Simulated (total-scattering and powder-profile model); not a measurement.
# G(r) of VRhO₄ with X-rays and with neutrons

VRhO₄ in the orthorhombic space group Cmmm; a = 6.471 Å, b = 6.484 Å and c = 3.027 Å (computed by DFT). Both functions were computed from this structure, cut at Q = 40 Å⁻¹.

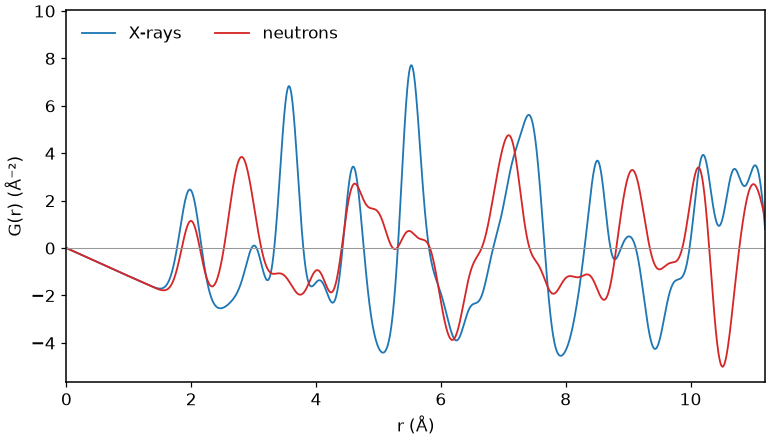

Every pair of atoms contributes at the same distance to both curves, but not with the same weight, since it counts by the product of what both atoms scatter. Rh–Rh pairs, nearest at 3.03 Å, have a weight of 7.29 with X-rays and 1.51 with neutrons (1 would be a pair of average scatterers). X-rays weigh atoms by their electrons (Rh 45, V 23 and O 8), neutrons by nuclear scattering lengths (Rh 5.9 fm, V −0.4 fm and O 5.8 fm). Whether VRhO₄ takes this structure at room conditions isn't tested here.
